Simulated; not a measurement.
# Cs₂Pt₃Se₄ seen along its three axes

Cs₂Pt₃Se₄ in the orthorhombic space group Fmmm, with a = 6.678 Å, b = 11.421 Å and c = 14.125 Å. The picture shows the structure after relaxing cell and atoms with r²SCAN.

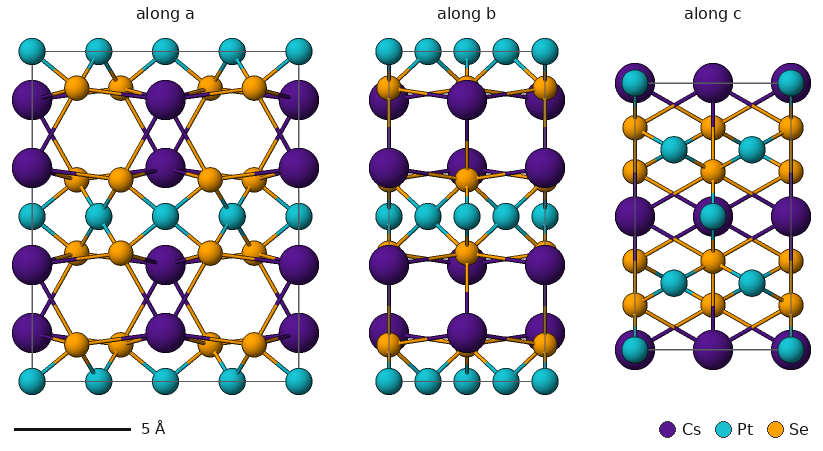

All three outlines are rectangles: b and c (11.42 by 14.12 Å) down a, a and c (6.68 by 14.12 Å) down b and a and b (6.68 by 11.42 Å) down c.

Atoms that lie behind one another merge in such a view: the 68 balls drawn show at 43 places down a, 39 places down b and 25 places down c.

Whether Cs₂Pt₃Se₄ takes this structure at room conditions isn't tested here.

The run (cell relaxation, r2SCAN, Cs2Pt3Se4, 9 atoms, k-mesh 5×5×5, cutoff 500 eV) took 4 min on 1 thread of Arm Neoverse V2, shared host.
